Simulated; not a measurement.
# Si₂B₂H₈: single points with varied inputs, part 2 of 2

Gaussian basis; the settings change from run to run. Earlier steps stand in the parts before.

**7. wB97/6-31G**

File in.yaml:

```yaml
crystal:
  periodic: [false, false, false]
  atoms:
    - {symbol: B, position_ang: [-1.083686, 1.678804, -0.261340]}
    - {symbol: Si, position_ang: [0.313748, 0.587020, 0.620085]}
    - {symbol: B, position_ang: [-0.287829, -0.882246, 1.803811]}
    - {symbol: Si, position_ang: [0.800913, -0.774989, -1.261794]}
    - {symbol: H, position_ang: [-2.128140, 1.164865, -0.534881]}
    - {symbol: H, position_ang: [-0.899773, 2.812291, -0.591919]}
    - {symbol: H, position_ang: [1.581238, 1.278131, 0.988394]}
    - {symbol: H, position_ang: [-1.321298, -1.431643, 1.559013]}
    - {symbol: H, position_ang: [0.373191, -1.285987, 2.713704]}
    - {symbol: H, position_ang: [1.280643, 0.064399, -2.392263]}
    - {symbol: H, position_ang: [-0.418143, -1.509515, -1.686540]}
    - {symbol: H, position_ang: [1.866034, -1.756229, -0.922268]}
basis:
  gaussian: {orbitals: 6-31G}
hamiltonian: {xc: {name: wB97}}
output: {forces: true}
```

On the command line:

```sh
> dft run in.yaml --threads 2 --pin off --events-out ev --progress --plain --max-ram 4352MiB
```

Output (excerpt; [...] marks lines left out):

```text
Functional definition: wB97
  name "wB97"
  cite "Chai & Head-Gordon, J. Chem. Phys. 128, 084106 (2008) doi:10.1063/1.2834918"
  cite "Becke, J. Chem. Phys. 107, 8554 (1997) doi:10.1063/1.475007"
[...]
  # The coefficients of nought are those of the uniform gas.
[...]
      + integral(e_c_pw_opposite_spin*poly(b97_u_opposite, 1, cos1, cos2, cos3, cos4))
788 factors; integrals over basis functions are off by at most 2.3e-4 eV
388 factors; integrals over basis functions are off by at most 1.1e-5 eV
[...]
mean field -17232.19973768 eV, -633.2716599551 hartree, gradient 7.4e-5 eV, S^2 0.000000; 0 other end points of the search recorded, 0 dependent functions left out
[...]
reference -17232.19972740 eV, -633.2716595775 hartree; 23, 23 occupied and 37, 37 virtual orbitals, 788 factors
Total energy: -17232.19972740 eV, -633.2716595775 hartree
[...]
Atom 2 at    -0.287829    -0.882246     1.803811 Å, force    -0.089021    -0.052692     0.246256 eV/Å
Atom 3 at     0.800913    -0.774989    -1.261794 Å, force     0.142342     0.164957     0.151288 eV/Å
Atom 4 at    -2.128140     1.164865    -0.534881 Å, force    -0.088743    -0.033627    -0.029643 eV/Å
Atom 5 at    -0.899773     2.812291    -0.591919 Å, force     0.005700     0.065955    -0.049530 eV/Å
Atom 6 at     1.581238     1.278131     0.988394 Å, force     0.158166     0.121593     0.089554 eV/Å
Atom 7 at    -1.321298    -1.431643     1.559013 Å, force    -0.082430    -0.054064    -0.013249 eV/Å
Atom 8 at     0.373191    -1.285987     2.713704 Å, force     0.043033    -0.053092     0.046969 eV/Å
Atom 9 at     1.280643     0.064399    -2.392263 Å, force     0.064609     0.113852    -0.209979 eV/Å
Atom 10 at    -0.418143    -1.509515    -1.686540 Å, force    -0.230866    -0.127238    -0.065817 eV/Å
Atom 11 at     1.866034    -1.756229    -0.922268 Å, force     0.160630    -0.185580     0.030618 eV/Å
Dipole moment:    -0.054554     0.011279     0.035520 e Å
```

Wall time 2.8 s (2 threads of Intel Xeon Platinum 8488C, shared host).

Largest force 0.301 eV/Å, dipole 0.32 D.

**8. PBE0/STO-3G**

Options: charge +1, multiplicity 2, high accuracy.

in.yaml: that of step 7 with these lines changed.

```diff
@@ -16,4 +16,7 @@
 basis:
-  gaussian: {orbitals: 6-31G}
-hamiltonian: {xc: {name: wB97}}
+  gaussian: {orbitals: STO-3G}
+total_charge: 1
+magnetization: {spin_polarized: true, initial_magnetization: 1}
+hamiltonian: {xc: {name: PBE0}}
+accuracy: high
 output: {forces: true}
```

The command is unchanged.

Output (excerpt; [...] marks lines left out):

```text
Functional definition: PBE0
  name "PBE0"
  cite "Adamo & Barone, J. Chem. Phys. 110, 6158 (1999) doi:10.1063/1.478522"
  cite "Perdew, Burke & Ernzerhof, Phys. Rev. Lett. 77, 3865 (1996) doi:10.1103/PhysRevLett.77.3865"
  parent pbe
[...]
751 factors; integrals over basis functions are off by at most 5.1e-9 eV
[...]
mean field -17020.33741783 eV, -625.4858633062 hartree, gradient 3.4e-8 eV, S^2 0.755113; 4 other end points of the search recorded, 0 dependent functions left out
[...]
reference -17020.33741994 eV, -625.4858633839 hartree; 23, 22 occupied and 13, 14 virtual orbitals, 751 factors
Total energy: -17020.33741994 eV, -625.4858633839 hartree
Atom 0 at    -1.083686     1.678804    -0.261340 Å, force    -0.750662     0.609895    -1.177920 eV/Å
Atom 1 at     0.313748     0.587020     0.620085 Å, force     1.089755     0.882107     0.694771 eV/Å
Atom 2 at    -0.287829    -0.882246     1.803811 Å, force    -0.114240    -1.428615     0.480583 eV/Å
Atom 3 at     0.800913    -0.774989    -1.261794 Å, force     0.219443    -1.760050    -2.289138 eV/Å
Atom 4 at    -2.128140     1.164865    -0.534881 Å, force     0.555301     0.126277     0.363170 eV/Å
Atom 5 at    -0.899773     2.812291    -0.591919 Å, force     0.113137    -0.555597     0.387027 eV/Å
Atom 6 at     1.581238     1.278131     0.988394 Å, force    -0.887170    -0.380451    -0.131806 eV/Å
Atom 7 at    -1.321298    -1.431643     1.559013 Å, force     0.436433     0.512008     0.051024 eV/Å
Atom 8 at     0.373191    -1.285987     2.713704 Å, force    -0.209155     0.474484    -0.449574 eV/Å
Atom 9 at     1.280643     0.064399    -2.392263 Å, force    -0.355109     0.117656     0.986533 eV/Å
Atom 10 at    -0.418143    -1.509515    -1.686540 Å, force     0.461575     0.642152     0.612427 eV/Å
Atom 11 at     1.866034    -1.756229    -0.922268 Å, force    -0.559307     0.760133     0.472903 eV/Å
Dipole moment:     0.085847     0.032376     0.004816 e Å
```

It took 4.1 s on 2 threads of Intel Xeon Platinum 8488C, shared host.

Largest force 2.896 eV/Å, ⟨S²⟩ 0.755.

**9. r2SCAN50/ANO-RCC-VTZP**

in.yaml: that of step 8 with these lines changed.

```diff
@@ -16,7 +16,4 @@
 basis:
-  gaussian: {orbitals: STO-3G}
-total_charge: 1
-magnetization: {spin_polarized: true, initial_magnetization: 1}
-hamiltonian: {xc: {name: PBE0}}
-accuracy: high
+  gaussian: {orbitals: ANO-RCC-VTZP}
+hamiltonian: {xc: {name: r2SCAN50}}
 output: {forces: true}
```

Same command.

Output (excerpt; [...] marks lines left out):

```text
Functional definition: r2SCAN50
  name "r2SCAN50"
  cite "Bursch, Neugebauer, Ehlert & Grimme, J. Chem. Phys. 156, 134105 (2022) doi:10.1063/5.0086040"
  cite "Furness, Kaplan, Ning, Perdew & Sun, J. Phys. Chem. Lett. 11, 8208 (2020) doi:10.1021/acs.jpclett.0c02405"
  cite "Furness, Kaplan, Ning, Perdew & Sun, J. Phys. Chem. Lett. 11, 9248 (2020) doi:10.1021/acs.jpclett.0c03077"
  parent r2scan
[...]
1844 factors; their error is unknown
[...]
mean field -17267.64304352 eV, -634.5741774205 hartree, gradient 3.4e-5 eV, S^2 0.000000; 0 other end points of the search recorded, 0 dependent functions left out
[...]
reference -17267.64305403 eV, -634.5741778067 hartree; 23, 23 occupied and 217, 217 virtual orbitals, 1844 factors
Total energy: -17267.64305403 eV, -634.5741778067 hartree
Relativity: scalar
[...]
Atom 2 at    -0.287829    -0.882246     1.803811 Å, force    -0.068313    -0.127934     0.173316 eV/Å
Atom 3 at     0.800913    -0.774989    -1.261794 Å, force     0.072788    -0.048050    -0.087505 eV/Å
Atom 4 at    -2.128140     1.164865    -0.534881 Å, force     0.204208     0.100408     0.046000 eV/Å
Atom 5 at    -0.899773     2.812291    -0.591919 Å, force    -0.044064    -0.227851     0.047367 eV/Å
Atom 6 at     1.581238     1.278131     0.988394 Å, force    -0.190952    -0.085318    -0.032470 eV/Å
Atom 7 at    -1.321298    -1.431643     1.559013 Å, force     0.204196     0.100779     0.045835 eV/Å
Atom 8 at     0.373191    -1.285987     2.713704 Å, force    -0.133303     0.060968    -0.185561 eV/Å
Atom 9 at     1.280643     0.064399    -2.392263 Å, force    -0.071687    -0.130788     0.150704 eV/Å
Atom 10 at    -0.418143    -1.509515    -1.686540 Å, force     0.170667     0.100939     0.057032 eV/Å
Atom 11 at     1.866034    -1.756229    -0.922268 Å, force    -0.155836     0.130435    -0.060662 eV/Å
Dipole moment:    -0.020693     0.030458     0.046409 e Å
```

Wall time 16 s (2 threads of Intel Xeon Platinum 8488C, shared host); peak memory 1 GiB.

Largest force 0.237 eV/Å, dipole 0.28 D.

**10. B97/cc-pVTZ**

Options: charge -1, multiplicity 2, atoms shaken by 0.03 Å.

File in.yaml:

```yaml
crystal:
  periodic: [false, false, false]
  atoms:
    - {symbol: B, position_ang: [-1.069877, 1.634904, -0.224973]}
    - {symbol: Si, position_ang: [0.303520, 0.658485, 0.633799]}
    - {symbol: B, position_ang: [-0.283782, -0.855124, 1.805966]}
    - {symbol: Si, position_ang: [0.791989, -0.782817, -1.213156]}
    - {symbol: H, position_ang: [-2.127925, 1.185540, -0.546834]}
    - {symbol: H, position_ang: [-0.884687, 2.862667, -0.598577]}
    - {symbol: H, position_ang: [1.594343, 1.286002, 0.968976]}
    - {symbol: H, position_ang: [-1.308298, -1.463222, 1.523287]}
    - {symbol: H, position_ang: [0.386009, -1.228418, 2.718597]}
    - {symbol: H, position_ang: [1.298915, 0.098387, -2.429844]}
    - {symbol: H, position_ang: [-0.400889, -1.475326, -1.632560]}
    - {symbol: H, position_ang: [1.905211, -1.777065, -0.937525]}
basis:
  gaussian: {orbitals: cc-pVTZ}
total_charge: -1
magnetization: {spin_polarized: true, initial_magnetization: 1}
hamiltonian: {xc: {name: B97}}
```

Launched as before.

Output (excerpt; [...] marks lines left out):

```text
Functional definition: B97
  name "B97"
  cite "Becke, J. Chem. Phys. 107, 8554 (1997) doi:10.1063/1.475007"
[...]
      + integral(e_c_pw_opposite_spin*poly(b97_u_opposite, cos0, cos1, cos2))
1472 factors; their error is unknown
[...]
mean field -17235.24696780 eV, -633.3836435967 hartree, gradient 1.2e-5 eV, S^2 0.763838; 3 other end points of the search recorded, 0 dependent functions left out
reference -17235.24700369 eV, -633.3836449157 hartree; 24, 23 occupied and 216, 217 virtual orbitals, 1472 factors
Total energy: -17235.24700369 eV, -633.3836449157 hartree
```

Wall time 38 s (2 threads of Intel Xeon Platinum 8488C, shared host); peak memory 0.95 GiB.

⟨S²⟩ 0.764.

**11. All runs side by side**

| level | charge | multiplicity | geometry | functions | energy (eV) | time |
| --- | --- | --- | --- | --- | --- | --- |
| B2PLYP/def2-TZVPP | 0 | 1 | relaxed | 258 | -17228.563 | 69 s |
| BLYP/cc-pVTZ | 0 | 1 | relaxed | 240 | -17236.183 | 2.2 s |
| MP2/6-31G* | 0 | 1 | relaxed | 84 | -17199.928 | 1.4 s |
| wB97X-V/x2c-TZVPPall | 0 | 1 | relaxed, point charge | 258 | -17267.991 | 57 s |
| PBE0-DH/ANO-RCC-VTZP | 0 | 1 | shaken | 240 | -17259.185 | 16 s |
| wB97/6-31G | 0 | 1 | relaxed | 60 | -17232.200 | 2.8 s |
| PBE0/STO-3G | 1 | 2 | relaxed | 36 | -17020.337 | 4.1 s |
| r2SCAN50/ANO-RCC-VTZP | 0 | 1 | relaxed | 240 | -17267.643 | 16 s |
| B97/cc-pVTZ | -1 | 2 | shaken | 240 | -17235.247 | 38 s |

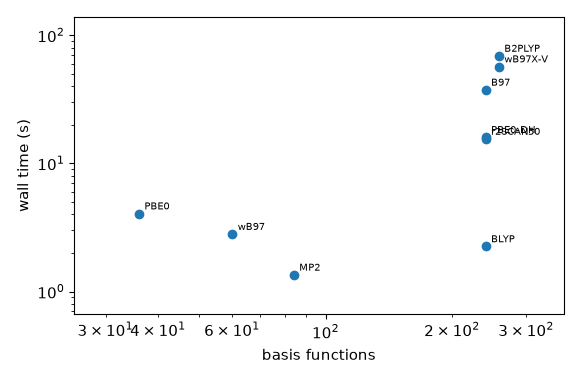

Wall time against the number of basis functions (shared host).

**12. Results**

The summary covers parts 1 to 2.

| quantity | value |
| --- | --- |
| runs | 9 |
| quickest | MP2/6-31G*, 1.4 s |
| slowest | B2PLYP/def2-TZVPP, 69 s |
| spread of total energies, same state and geometry | 67.7 eV |
| dipole, same state and geometry | 0.22 to 0.32 D |

In words: B2PLYP/def2-TZVPP took 51 times as long as MP2/6-31G*. The jobs differ in tasks and options as well as level. The totals spread over 68 eV; they can't be compared across methods or bases. Some of these runs are scalar-relativistic and others not, which shifts the totals of all-electron atoms past neon by eV; core potentials, where a basis has them, take the core out of the total altogether. At the PBE0-D4/def2-TZVP geometry and in the same state, runs without warnings or point charges leave forces up to 0.30 eV/Å (wB97/6-31G), against 8.4 eV/Å where the atoms were moved.
